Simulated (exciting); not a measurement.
SrHfO3, space group P4mm, O K edge of atom 3, with 1 Hf at 2.04 Å and 1 Hf at 2.10 Å (linear, site symmetry 4mm); the tensor is averaged over the atoms equivalent by symmetry. Method: exciting, all-electron LAPW+lo, LDA, exchange and screened direct term (singlet BSE), 4×4×3 shifted k points, 36 conduction bands, |G+q| up to 3 bohr⁻¹, full RPA screening with nempty = 61, Lorentzian half width 0.45 eV.

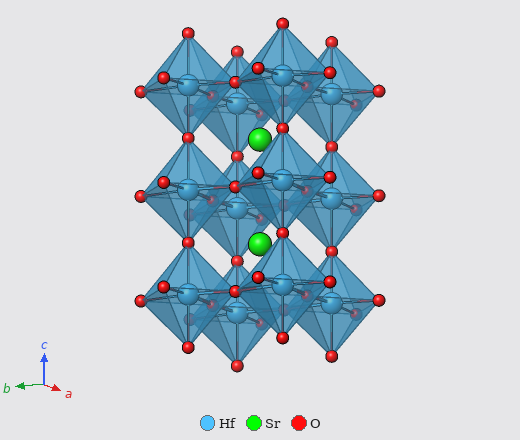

The structure (hafnium blue, strontium green, oxygen red). 1×1×2 cells are drawn. Some periodic images of atoms are drawn too.

```
Hf Sr O
1.0
     4.13811    0.00000    0.00000
     0.00000    4.13811    0.00000
     0.00000    0.00000    4.14674
Hf Sr O
1 1 3
Direct
  0.00000 0.00000 0.99282
  0.50000 0.50000 0.51482
  0.00000 0.00000 0.48593
  0.00000 0.50000 0.97522
  0.50000 0.00000 0.97522
```

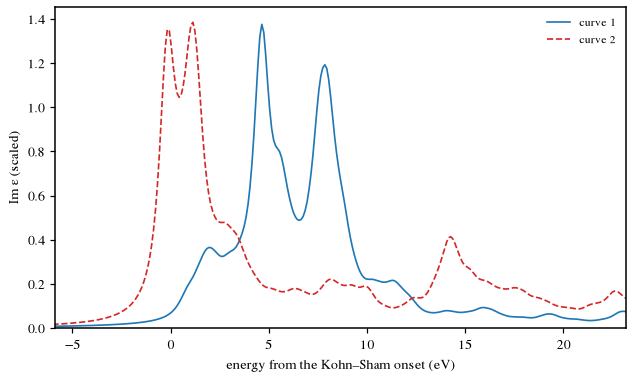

Energy from the Kohn–Sham onset, core level to the lowest empty state found on the meshes used; scaled to the maximum of the polarisation mean.

**Question.** The curves are the diagonal elements of Im ε for ε ∥ c and ⊥ c. Which is which?

Curve 1: ε ∥ c, maxima 1.9 eV (0.36), 4.6 eV (1.37) and 7.9 eV (1.19). Curve 2: ε ⊥ c, maxima -0.2 eV (1.35), 1.1 eV (1.38) and 14.3 eV (0.41); 1 lower ones aren't listed. A K edge probes the empty p states along ε, which follow the bonds' lengths and directions.

Wall times in the study that this comes from, which may hold more runs than are used here (exciting, LDA, LAPW, SrHfO3, 5 atoms), on shared hosts:

| run | k-mesh | empty bands | hardware | runs | wall time |
| --- | --- | --- | --- | --- | --- |
| SCF | 4×4×4 | – | 4 MPI ranks of Arm Neoverse V1 | 2 | 2.1 to 2.5 min each |
| core-level BSE | 4×4×3 | 36 | 4 MPI ranks of Arm Neoverse V1 | 1 | 17 min |
| core-level BSE, from stored matrix elements | 4×4×3 | 36 | 4 MPI ranks of Arm Neoverse V1 | 1 | 11 min |
| independent-particle core spectrum, from stored matrix elements | 4×4×3 | 36 | 4 threads of Arm Neoverse V1 | 1 | 3 s |
| core-level BSE without the direct term, from stored matrix elements | 4×4×3 | 36 | 4 threads of Arm Neoverse V1 | 1 | 24 s |
| SCF (altered settings) | 4×4×4 | – | 4 MPI ranks of Arm Neoverse V1 | 1 | 2.5 min |
| core-level BSE (altered settings) | 2×2×2 | 36 | 4 MPI ranks of Arm Neoverse V1 | 1 | 2.2 min |

Each time is that of one step. Some steps read the files of earlier runs, which need not all be listed here.

[Banner, clock and machine lines of the logs are left out without a mark of their own.]

[Logs are printed without paths, hosts, clocks, repeated set-up lines and the standing remarks that a program may print on its own settings, such as how far it seeks lower states.]

[Hosts, paths, dates, database ids (printed as entryN), source tags and the programs' standing remarks are cut or masked in the printed files.]
